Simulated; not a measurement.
**Al₂H (doublet): inputs that go wrong at distance Al1–H3 = 1.478 Å**

2 inputs are run for Al₂H (doublet) as typed; the log has to tell whether the result can be used and what must change.

Program: an electronic-structure code, Gaussian basis. Level of theory: the settings change from run to run. These are calculated values, not measurements.

**1. What is computed**

The geometry derives from a PBE0/def2-TZVP stationary point (not a proven minimum). One bond is set to the value named and the two fragments are kept rigid.

3 atoms, charge 0, spin multiplicity 2.

Atoms are counted from 1 here; the program's logs count them from 0.

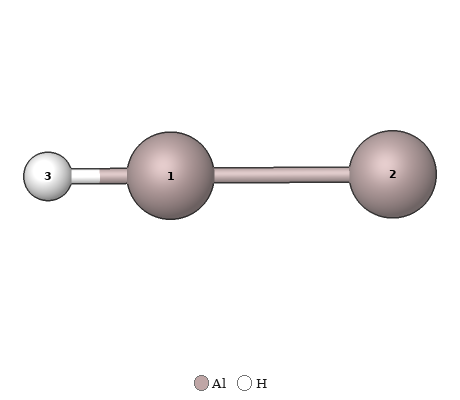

The structure; aluminium light grey, hydrogen white; atoms are numbered from 1 in the order of the file.

**2. Input 1**

Contents of in.yaml:

```yaml
crystal:
  periodic: [false, false, false]
  atoms:
    - {symbol: Al, position_ang: [0.000000, 0.000000, 0.399646]}
    - {symbol: Al, position_ang: [0.000000, 0.000000, -2.277292]}
    - {symbol: H, position_ang: [0.000000, 0.000000, 1.877646]}
basis:
  gaussian: {orbitals: 6-31G, fitting: {mean_field: def2-universal-jkfit}}
magnetization: {spin_polarized: false, initial_magnetization: 1}
correlation: {method: sc_nevpt2, electrons: valence, active_space: {window: {electrons: 3, orbitals: 3}, states: [{multiplicity: 2, weights: [1, 1]}], root: 5}}
scf: {omitted_lower_state_checks: [cluster_reference]}
```

On the command line:

```sh
$ dft run in.yaml --threads 1 --pin off --events-out ev --progress --plain --max-ram 2393MiB
```

Output:

```text
Error: the active space averages no state 5, counted from zero
```

Run time: 0.03 s. Hardware: 1 thread of Arm Neoverse V1, shared host.

Diagnosis: The run was refused. The root asked for lies beyond the states averaged. To mend it, average more states or name a lower root.

**3. Input 2**

Contents of in.yaml:

```yaml
crystal:
  periodic: [false, false, false]
  atoms:
    - {symbol: Al, position_ang: [0.300000, 0.300000, -1.977292]}
    - {symbol: Al, position_ang: [0.000000, 0.000000, -2.277292]}
    - {symbol: H, position_ang: [0.000000, 0.000000, 1.877646]}
basis:
  gaussian: {orbitals: 6-31G}
magnetization: {spin_polarized: false, initial_magnetization: 1}
correlation: {method: fic_nevpt4_sd, electrons: outside_noble_gas, active_space: {window: {electrons: 5, orbitals: 3}}}
scf: {lower_state_search: light}
```

Same command.

Output (excerpt; [...] marks lines left out):

```text
Functional definition: HF
  name "HF"
  cite "Fock, Z. Phys. 61, 126 (1930) doi:10.1007/BF01340294"
  parent pbe
[...]
325 factors; integrals over basis functions are off by at most 2.9e-4 eV
[...]
a density is far from that of the atoms, so the factors are made again for it
363 factors; integrals over basis functions are off by at most 2.8e-5 eV
[...]
mean field -12651.68103452 eV, -464.9407024013 hartree, gradient 9.5e-6 eV, S^2 0.750000; 2 other end points of the search recorded, 0 dependent functions left out
reference -12651.68103452 eV, -464.9407024013 hartree; 14, 13 occupied and 14, 15 virtual orbitals, 363 factors
state -12651.68103452 eV, -464.9407024013 hartree
state -12651.68103452 eV, -464.9407024013 hartree; corrected -12652.61169158 eV, -464.9749034173 hartree
WARN: 2 active orbitals are nearly empty or full. The corrections depend on them more than the energy does, and are more stable in an active space without them
Total energy: -12652.61169158 eV, -464.9749034173 hartree
```

Wall time 0.9 s (1 thread of Arm Neoverse V1, shared host).

What is wrong: The run converged, which proves nothing about the input. One atom lies on top of another. The shortest distance is 0.52 Å, against 1.48 Å in the geometry of step 1. Its energy belongs to another geometry. To mend it, restore its position.

**4. How the runs ended**

```tsv
input	level	ended	cause	time
1	NEVPT2(3,3)/6-31G	refused	the root asked for lies beyond the states averaged	0.03 s
2	NEVPT4(SD)(5,3)/6-31G	converged	one atom lies on top of another	0.9 s
```

1 refused, 1 converged. The input that converges on a wrong geometry or spin is the dangerous one: no error points at it, so geometry and ⟨S²⟩ have to be checked.
